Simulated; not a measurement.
# CaCr₂O₄: which moments are parallel?

CaCr₂O₄ (space group Pmmn, No. 59). Collinear spins, PBEsol+U. Red arrows stand for moments up, blue ones for moments down; the arrows' direction in space is only a way to draw them. Other atoms are drawn small. Thin lines mark a cell that repeats in the calculation.

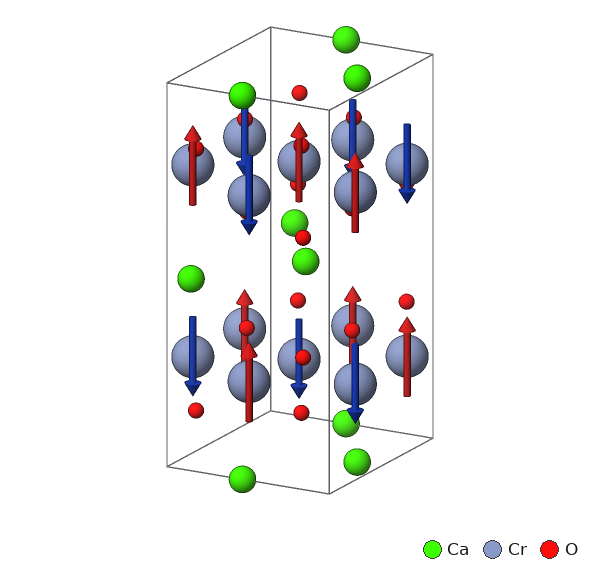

The Cr atoms carry 2.40 μB each, as the program attributes them to the atoms. Counted once each, as many moments point up as down, so the order is antiferromagnetic; the picture shows some atoms more than once. Seen from any one Cr atom, of the 4 Cr at 2.92 Å, 1 is parallel and 3 antiparallel; of the 2 Cr at 2.97 Å, 1 is parallel and 1 antiparallel; of the 2 Cr at 5.05 Å, 1 is parallel and 1 antiparallel. Whether this order is the lowest in energy takes runs of other orders to tell.

Cost of the run (SCF, PBEsol+U, spin-polarised, CaCr2O4, 28 atoms, k-mesh 4×2×6, cutoff 420 eV): 3.9 s of wall time on 1 × NVIDIA GB200 (shared by up to 2 runs) with 32 threads of Arm Neoverse V2, shared host.
